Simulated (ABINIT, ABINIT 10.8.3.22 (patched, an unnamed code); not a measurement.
## LiF (Griceite): bands and cutoff in G0W0 with ABINIT

Aim: raise bands and screening cutoff together for LiF (Griceite) and follow gap and time.

Program: ABINIT 10.8.3.22 (patched build). Level of theory: LDA and many-body steps on it, plane waves. Results are calculated unless marked as measured.

## 1. The structure

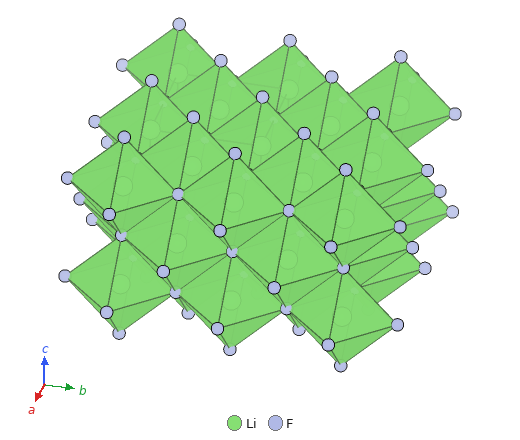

The starting structure, seen slightly off an axis (lithium green, fluorine light blue). 2×2×1 cells are drawn. This picture shows the conventional cell, with its axes. Some periodic images of atoms are drawn too.

The cell and positions come from the Crystallography Open Database and are kept as given unless a step says otherwise.

## 2. Empty states on the mesh, 6×6×6 mesh, 57 bands

This step: ABINIT 10.8.3.22 (patched build); DFT, LDA, plane waves, norm-conserving pseudopotentials.

The sums over transitions need many empty states on a uniform mesh; this step solves for them.

Contents of run.abi:

```
acell 3*1.0 Angstrom
rprim 
  0.000000000000 2.014000000000 2.014000000000
  2.014000000000 0.000000000000 2.014000000000
  2.014000000000 2.014000000000 -0.000000000000
ntypat 2
znucl 3 9
natom 2
typat 1 2
xred 
  0.000000000000 0.000000000000 0.000000000000
  0.500000000000 0.500000000000 0.500000000000
pp_dirpath "pseudos"
pseudos "Li.upf, F.upf"
ecut 36
ngkpt 6 6 6
nshiftk 1
shiftk 0 0 0
kptopt 1
chksymbreak 0
iscf -2
irdden 1
istwfk *1
nband 57
nbdbuf 4
tolwfr 1e-09
nstep 60
prtvol 0
indata_prefix "in"
outdata_prefix "out"
tmpdata_prefix "tmp"
```

Command:

```
abinit run.abi > log
```

Numbers of over 12 decimals in the logs are rounded to 6 here.

Log:

```text
.Version 10.8.3.22 of ABINIT. v10.8.2 released Aug 2026.

 Symmetries : space group Fm -3 m (#225); Bravais cF (face-center cubic)
[... echo of the input left out ...]
== DATASET  1 ==================================================================
-   mpi_nproc: 1, omp_nthreads: -1 (-1 if OMP is not activated)

--- !DatasetInfo
iteration_state: {dtset: 1, }
dimensions: {natom: 2, nkpt: 16, mband: 57, nsppol: 1, nspinor: 1, nspden: 1, mpw: 1158, }
cutoff_energies: {ecut:  36.0, pawecutdg:  -1.0, }
[...]
3.49456    3.49456    3.53143    3.53143    3.53143    3.55308    3.59466    3.59466
   3.59466    3.62276    3.62276    3.62276    3.64098    3.64098    3.66344    3.75258
   3.75272
 prteigrs : prtvol=0 or 1, do not print more k-points.

== END DATASET(S) ==============================================================
================================================================================

 -outvars: echo values of variables after computation  --------
            nband          57
             nkpt          16
          spgroup         225
 [... the other variables as echoed above ...]

 Calculation completed.
```

Run time: 16 s. Hardware: 1 MPI rank of Arm Neoverse V1, shared host; peak memory 0.07 GiB.

Numbers from this step:

* gap: 8.864 eV
* k of the valence top: 0, 0, 0
* k of the conduction bottom: 0, 0, 0
* least direct gap: 8.864 eV
* k points computed: 16
* lowest point of the top converged band, above the valence top: 100.4416 eV

On this mesh the gap is 8.864 eV.

The density comes from a self-consistent run that is not shown.

## 3. Screening, 6×6×6 mesh, 13 bands, screening to 76.2 eV

The RPA dielectric matrix is built and inverted for each q.

This step: RPA screening on LDA, plane waves, norm-conserving pseudopotentials.

run.abi, as its differences from that of step 2:

```diff
@@ -20,10 +20,11 @@
 chksymbreak 0
-iscf -2
-irdden 1
 istwfk *1
-nband 57
-nbdbuf 4
-tolwfr 1e-09
-nstep 60
-prtvol 0
+occopt 1
+irdwfk 1
+optdriver 3
+nband 13
+ecuteps 2.8
+inclvkb 2
+awtr 1
+symchi 1
 indata_prefix "in"
```

Command:

```
abinit run.abi > log
```

Log:

```text
.Version 10.8.3.22 of ABINIT. v10.8.2 released Aug 2026.

 Symmetries : space group Fm -3 m (#225); Bravais cF (face-center cubic)
[... echo of the input left out ...]
== DATASET  1 ==================================================================
-   mpi_nproc: 1, omp_nthreads: -1 (-1 if OMP is not activated)

--- !DatasetInfo
iteration_state: {dtset: 1, }
dimensions: {natom: 2, nkpt: 16, mband: 13, nsppol: 1, nspinor: 1, nspden: 1, mpw: 1158, }
cutoff_energies: {ecut:  36.0, pawecutdg:  -1.0, }
electrons: {nelect:   1.00000000E+01, charge:   0.00000000E+00, occopt:   1.00000000E+00, tsmear:   1.00000000E-02, }

 SCREENING: Calculation of the susceptibility and dielectric matrices

 Based on a program developped by R.W. Godby, V. Olevano, G. Onida, and L. Reining.
 Incorporated in ABINIT by V. Olevano, G.-M. Rignanese, and M. Torrent.
.Using double precision arithmetic ; gwpc =  8

[... cell and pseudopotentials left out ...]
--------------------------------------------------------------------------------

 ==== K-mesh for the wavefunctions ====
 Number of points in the irreducible wedge :    16
[... list of points left out ...]
 Together with 48 symmetry operations and time-reversal symmetry
 yields   216 points in the full Brillouin Zone.

 ==== Q-mesh for the screening function ====
 Number of points in the irreducible wedge :    16
[... list of points left out ...]
 Together with 48 symmetry operations and time-reversal symmetry
 yields   216 points in the full Brillouin Zone.

 setmesh: FFT mesh size selected  =    20x   20x   20
          total number of points  =         8000

 vcoul_init : cutoff-mode = AUXILIARY_FUNCTION
 q-points for optical limit:   1
     1)      0.000010    0.000020    0.000030

- screening: taking advantage of time-reversal symmetry
- Maximum band index for partially occupied states nbvw = 5
- Remaining bands to be divided among processors   nbcw = 8
- Number of bands treated by each node ~8

 Number of electrons calculated from density =   10.0000; Expected =   10.0000
 average of density, n =  0.090697
 r_s =    1.3807
 omega_plasma =   29.0505 [eV]

 calculating chi0 at frequencies [eV] :
  1    0.000000E+00    0.000000E+00
  2    0.000000E+00    2.905047E+01

--------------------------------------------------------------------------------
  q-point number  1        q = ( 0.000000, 0.000000, 0.000000) [r.l.u.]
--------------------------------------------------------------------------------
[... chi0 elements left out ...]
 For q-point:  0.000010 0.000020 0.000030
  dielectric constant =   1.9975
  dielectric constant without local fields =   2.0449

  Average fulfillment of the sum rule on Im[epsilon] for q-point    1 :     15.53  [%]
[... wings left out ...]
  q-point number  2        q = ( 0.166667, 0.000000, 0.000000) [r.l.u.]
--------------------------------------------------------------------------------
[... chi0 elements left out ...]
  Average fulfillment of the sum rule on Im[epsilon] for q-point    2 :     42.69  [%]

 [... 14 further q-points ...]
```

Elapsed: 6.5 s, on 1 MPI rank; peak memory 0.1 GiB.

This step gave:

* ε∞ with local fields, on this mesh, along the program's q direction: 1.998
* the same without local fields: 2.045
* plasma frequency: 29.05 eV
* plane waves in the screening matrix: 27

Local fields lower ε∞ by 2 %.

## 4. 13 bands, 76.2 eV

The self-energy is evaluated for the states that the input lists, and the levels follow from it, in one-shot runs by the linearised quasiparticle equation.

This step: G0W0 on LDA, plane waves, norm-conserving pseudopotentials.

run.abi, as its differences from that of step 3:

```diff
@@ -23,8 +23,15 @@
 irdwfk 1
-optdriver 3
+optdriver 4
 nband 13
+gwcalctyp 0
+ecutsigx 36
+symsigma 1
+nkptgw 1
+kptgw 
+  0.0000000000 0.0000000000 0.0000000000
+bdgw 
+  3 9
 ecuteps 2.8
-inclvkb 2
-awtr 1
-symchi 1
+irdscr 1
+ppmodel 1
 indata_prefix "in"
```

Command:

```
abinit run.abi > log
```

Log:

```text
.Version 10.8.3.22 of ABINIT. v10.8.2 released Aug 2026.

 Symmetries : space group Fm -3 m (#225); Bravais cF (face-center cubic)
[... echo of the input left out ...]
== DATASET  1 ==================================================================
-   mpi_nproc: 1, omp_nthreads: -1 (-1 if OMP is not activated)

--- !DatasetInfo
iteration_state: {dtset: 1, }
dimensions: {natom: 2, nkpt: 16, mband: 13, nsppol: 1, nspinor: 1, nspden: 1, mpw: 1158, }
cutoff_energies: {ecut:  36.0, pawecutdg:  -1.0, }
electrons: {nelect:   1.00000000E+01, charge:   0.00000000E+00, occopt:   1.00000000E+00, tsmear:   1.00000000E-02, }

 SIGMA: Calculation of the GW corrections

 Based on a program developped by R.W. Godby, V. Olevano, G. Onida, and L. Reining.
 Incorporated in ABINIT by V. Olevano, G.-M. Rignanese, and M. Torrent.
.Using double precision arithmetic ; gwpc =  8

[... cell and pseudopotentials left out ...]
--------------------------------------------------------------------------------

 ==== K-mesh for the wavefunctions ====
 Number of points in the irreducible wedge :    16
[... list of points left out ...]
 Together with 48 symmetry operations and time-reversal symmetry
 yields   216 points in the full Brillouin Zone.

 ==== Q-mesh for screening function ====
 Number of points in the irreducible wedge :    16
[... list of points left out ...]
 Together with 48 symmetry operations and time-reversal symmetry
 yields   216 points in the full Brillouin Zone.

 vcoul_init : cutoff-mode = AUXILIARY_FUNCTION
 q-points for optical limit:   1
     1)      0.000010    0.000020    0.000030
 setmesh: FFT mesh size selected  =    30x   30x   30
          total number of points  =        27000

 Number of electrons calculated from density =   10.0000; Expected =   10.0000
 average of density, n =  0.090697
 r_s =    1.3807
 omega_plasma =   29.0505 [eV]

 === KS Band Gaps ===
  >>>> For spin  1
   Minimum direct gap =   8.8641 [eV], located at k-point      :   0.0000  0.0000  0.0000
   Fundamental gap    =   8.8641 [eV], Top of valence bands at :   0.0000  0.0000  0.0000
                                       Bottom of conduction at :   0.0000  0.0000  0.0000
 SIGMA fundamental parameters:
 PLASMON POLE MODEL  1
 number of plane-waves for SigmaX                 1139
 number of plane-waves for SigmaC and W             27
 number of plane-waves for wavefunctions          1139
 number of bands                                    13
 number of independent spin polarizations            1
 number of spinorial components                      1
 number of k-points in IBZ                          16
 number of q-points in IBZ                          16
 number of symmetry operations                      48
 number of k-points in BZ                          216
 number of q-points in BZ                          216
 number of frequencies for dSigma/dE                 9
 frequency step for dSigma/dE [eV]                0.25
 number of omega for Sigma on real axis              0
 max omega for Sigma on real axis  [eV]           0.00
 zcut for avoiding poles [eV]                     0.10

 EPSILON^-1 parameters (SCR file):
 dimension of the eps^-1 matrix on file             27
 dimension of the eps^-1 matrix used                27
 number of plane-waves for wavefunctions          1139
 number of bands                                    13
 number of q-points in IBZ                          16
 number of frequencies                               2
 number of real frequencies                          1
 number of imag frequencies                          1

 matrix elements of self-energy operator (all in [eV])

 Perturbative Calculation

--- !SelfEnergy_ee
iteration_state: {dtset: 1, }
kpoint     : [   0.000,    0.000,    0.000, ]
spin       : 1
KS_gap     :    8.864
QP_gap     :   13.890
Delta_QP_KS:    5.026
data: !SigmaeeData |
     Band     E0 <VxcDFT>   SigX SigC(E0)      Z dSigC/dE  Sig(E)    E-E0       E
        3  -1.366 -22.703 -30.606   4.833   0.828  -0.207 -25.247  -2.544  -3.909
        4  -1.366 -22.703 -30.606   4.833   0.828  -0.207 -25.247  -2.543  -3.909
        5  -1.366 -22.703 -30.606   4.833   0.828  -0.207 -25.247  -2.544  -3.909
        6   7.499 -12.219  -6.791  -2.646   0.893  -0.120  -9.736   2.483   9.981
        7  22.133 -10.804  -3.125  -3.120   0.876  -0.142  -6.812   3.993  26.126
        8  22.133 -10.804  -3.125  -3.120   0.876  -0.142  -6.812   3.993  26.126
        9  22.133 -10.804  -3.125  -3.120   0.876  -0.142  -6.812   3.993  26.126

== END DATASET(S) ==============================================================
================================================================================

 -outvars: echo values of variables after computation  --------
           etotal      0.0000000000E+00
            nband          13
             nkpt          16
          spgroup         225
 [... the other variables as echoed above ...]

 Calculation completed.
```

Run time: 1.9 s. Hardware: 1 MPI rank; peak memory 0.12 GiB.

This step gave:

```yaml
g0w0_gap_on_the_points_computed: 13.89 eV
starting_gap_on_the_mesh: 8.864 eV
k_of_the_valence_top: 0, 0, 0
k_of_the_conduction_bottom: 0, 0, 0
z_at_the_valence_top: 0.828
z_at_the_conduction_bottom: 0.893
least_direct_g0w0_gap_on_the_computed_points: 13.89 eV
```

The gap on the mesh goes from 8.86 eV to 13.89 eV, a correction of +5.03 eV.

## 5. Screening, 6×6×6 mesh, 24 bands, screening to 141.5 eV

This step: RPA screening on LDA, plane waves, norm-conserving pseudopotentials.

run.abi, as its differences from that of step 4:

```diff
@@ -23,15 +23,8 @@
 irdwfk 1
-optdriver 4
-nband 13
-gwcalctyp 0
-ecutsigx 36
-symsigma 1
-nkptgw 1
-kptgw 
-  0.0000000000 0.0000000000 0.0000000000
-bdgw 
-  3 9
-ecuteps 2.8
-irdscr 1
-ppmodel 1
+optdriver 3
+nband 24
+ecuteps 5.2
+inclvkb 2
+awtr 1
+symchi 1
 indata_prefix "in"
```

Command:

```
abinit run.abi > log
```

Log:

```text
.Version 10.8.3.22 of ABINIT. v10.8.2 released Aug 2026.

 Symmetries : space group Fm -3 m (#225); Bravais cF (face-center cubic)
[... echo of the input left out ...]
== DATASET  1 ==================================================================
-   mpi_nproc: 1, omp_nthreads: -1 (-1 if OMP is not activated)

--- !DatasetInfo
iteration_state: {dtset: 1, }
dimensions: {natom: 2, nkpt: 16, mband: 24, nsppol: 1, nspinor: 1, nspden: 1, mpw: 1158, }
cutoff_energies: {ecut:  36.0, pawecutdg:  -1.0, }
electrons: {nelect:   1.00000000E+01, charge:   0.00000000E+00, occopt:   1.00000000E+00, tsmear:   1.00000000E-02, }

 SCREENING: Calculation of the susceptibility and dielectric matrices

 Based on a program developped by R.W. Godby, V. Olevano, G. Onida, and L. Reining.
 Incorporated in ABINIT by V. Olevano, G.-M. Rignanese, and M. Torrent.
.Using double precision arithmetic ; gwpc =  8

[... cell and pseudopotentials left out ...]
--------------------------------------------------------------------------------

 ==== K-mesh for the wavefunctions ====
 Number of points in the irreducible wedge :    16
[... list of points left out ...]
 Together with 48 symmetry operations and time-reversal symmetry
 yields   216 points in the full Brillouin Zone.

 ==== Q-mesh for the screening function ====
 Number of points in the irreducible wedge :    16
[... list of points left out ...]
 Together with 48 symmetry operations and time-reversal symmetry
 yields   216 points in the full Brillouin Zone.

 setmesh: FFT mesh size selected  =    20x   20x   20
          total number of points  =         8000

 vcoul_init : cutoff-mode = AUXILIARY_FUNCTION
 q-points for optical limit:   1
     1)      0.000010    0.000020    0.000030

- screening: taking advantage of time-reversal symmetry
- Maximum band index for partially occupied states nbvw = 5
- Remaining bands to be divided among processors   nbcw = 19
- Number of bands treated by each node ~19

 Number of electrons calculated from density =   10.0000; Expected =   10.0000
 average of density, n =  0.090697
 r_s =    1.3807
 omega_plasma =   29.0505 [eV]

 calculating chi0 at frequencies [eV] :
  1    0.000000E+00    0.000000E+00
  2    0.000000E+00    2.905047E+01

--------------------------------------------------------------------------------
  q-point number  1        q = ( 0.000000, 0.000000, 0.000000) [r.l.u.]
--------------------------------------------------------------------------------
[... chi0 elements left out ...]
 For q-point:  0.000010 0.000020 0.000030
  dielectric constant =   2.0220
  dielectric constant without local fields =   2.1142

  Average fulfillment of the sum rule on Im[epsilon] for q-point    1 :     35.98  [%]
[... wings left out ...]
  q-point number  2        q = ( 0.166667, 0.000000, 0.000000) [r.l.u.]
--------------------------------------------------------------------------------
[... chi0 elements left out ...]
  Average fulfillment of the sum rule on Im[epsilon] for q-point    2 :     63.66  [%]

 [... 14 further q-points ...]
```

Wall time 14 s (1 MPI rank); peak memory 0.11 GiB.

This step gave:

```yaml
eps_infinity_with_local_fields_on_this_mesh_along_the_program_s_q_direction: 2.022
the_same_without_local_fields: 2.114
plasma_frequency: 29.05 eV
plane_waves_in_the_screening_matrix: 59
```

(Continued in part 2 of 2.)

[Paths, hosts, dates, memory and timing lines, banners, echoed tables and standing remarks are left out of the program output.]

[Logs are printed without paths, hosts, clocks, repeated set-up lines and the standing remarks that a program may print on its own settings, such as how far it seeks lower states.]

[Runs of the session that timed out or met a known fault of the program may be left out.]

[Hosts, paths, dates, database ids (printed as entryN), source tags and the programs' standing remarks are cut or masked in the printed files.]

[G0W0 gaps are taken among the corrected bands and points alone; a level outside them can change the order at an edge.]

[Where the unnamed code stands beside ABINIT at settings called matched, ABINIT's density can come from a denser mesh and the files from another edition; pairs whose starting gaps differed by over 0.03 eV were left out, so agreement reads better than it is.]
